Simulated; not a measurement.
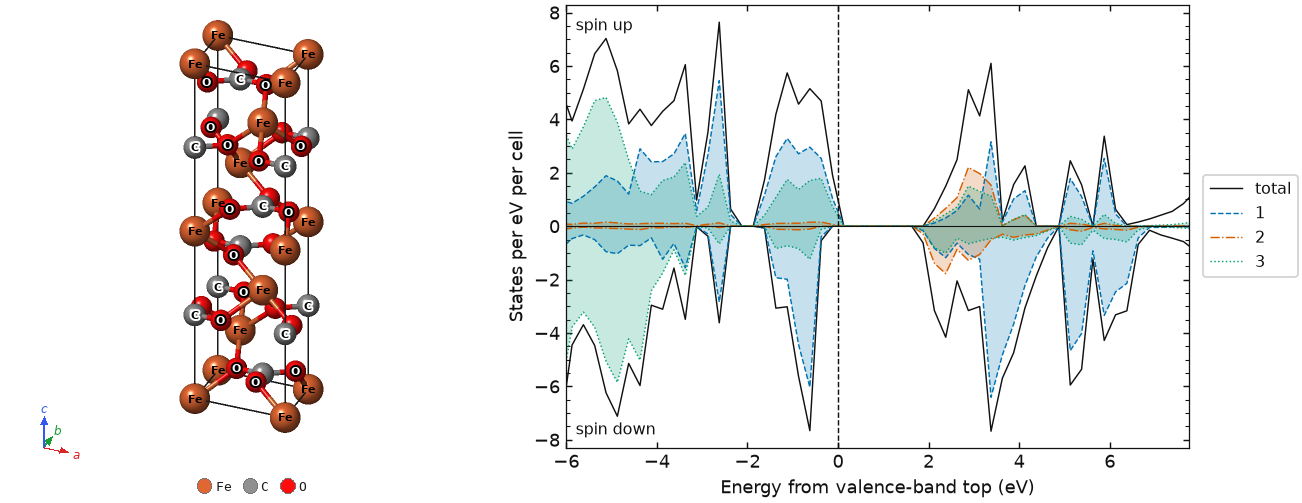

Density of states, beside the structure. Energies are counted from the top of the valence band. The partial curves are projected on Löwdin-orthogonalised atomic shells. Spin-down states are drawn negative.

Calculation on FeCO₃, space group R-3c, 20 atoms in the cell, a database entry, rescaled.

Method: DFT with PBE, PAW plane waves, Ueff = 4.4 eV on Fe d; Ueff = 3.29 eV on O p, spin-polarised, 3×4×5 k mesh, cold smearing of 0.23 eV.

> Assign each number in the legend. The candidates: C 2p, Fe 3d, O 2p.

1 is Fe 3d; 2 is C 2p; 3 is O 2p.

> Metal or insulator, going by the density of states?

There is a gap; over the k points computed it is 1.74 eV.

Gaps of Fe, Co and Ni magnets come out somewhat low on these PAW datasets. This magnetic state lies 51 meV an atom above the lowest one found. The atoms aren't at rest in this cell (largest force 2.5 eV/Å), so the relaxed material can differ. The cell is at 85 GPa in this functional.

The run behind this (20 atoms in its input) took 83 s of wall time on 4 threads (processor not recorded). The program was a development build.
